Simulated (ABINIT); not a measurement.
# Band structures of LiF, LiCl and LiBr

LiF, LiCl and LiBr in one structure type (Fm3̄m), each calculated in ABINIT with the PBE functional. They differ in one element alone, F, Cl and Br, which stand in one column of the periodic table. Each panel has its zero at its own valence-band top.

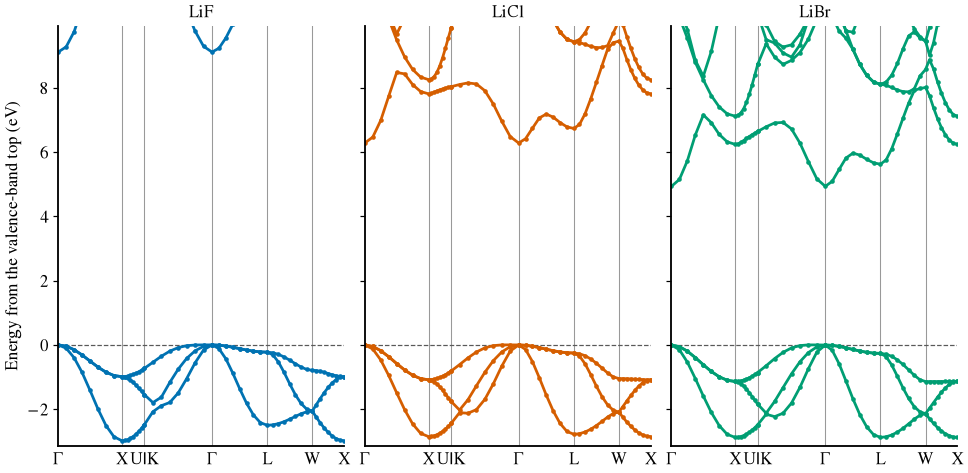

| compound | a (Å) | gap on the path (eV) | kind | valence top | conduction bottom |
| --- | --- | --- | --- | --- | --- |
| LiF | 4.03 | 9.11 | direct | Γ | Γ |
| LiCl | 5.14 | 6.28 | nearly direct | between Γ and K (about 13 % of the way from Γ) | Γ |
| LiBr | 5.50 | 4.93 | nearly direct | between Γ and K (about 25 % of the way from Γ) | Γ |

From LiF to LiBr the gap falls at each step, from 9.11 to 4.93 eV. LiF is direct, LiCl is nearly direct and LiBr is nearly direct. Spin–orbit coupling is left out, which matters most for the heaviest of them.

Wall times in the study that this comes from, which may hold more runs than are used here (ABINIT, PBE, 2 atoms), on shared hosts:

| run | formula | k-mesh | cutoff | hardware | wall time |
| --- | --- | --- | --- | --- | --- |
| SCF | LiF | 8×8×8 | 36 Ha | 4 MPI ranks of Intel Xeon Platinum 8175M at 2.50GHz (Skylake/Cascade Lake) | 7.8 s |
| bands | LiF | – | 36 Ha | 4 MPI ranks of Intel Xeon Platinum 8175M at 2.50GHz (Skylake/Cascade Lake) | 6.1 s |
| SCF | LiCl | 8×8×8 | 33 Ha | 8 MPI ranks of AMD EPYC 7B13 (Zen 3) | 4.7 s |
| bands | LiCl | – | 33 Ha | 8 MPI ranks of AMD EPYC 7B13 (Zen 3) | 4.4 s |
| SCF | LiBr | 6×6×6 | 33 Ha | 8 MPI ranks of Arm Neoverse N1 | 6.3 s |
| bands | LiBr | – | 33 Ha | 8 MPI ranks of Arm Neoverse N1 | 7.9 s |

Each time is that of one step. Some steps read the files of earlier runs, which need not all be listed here.
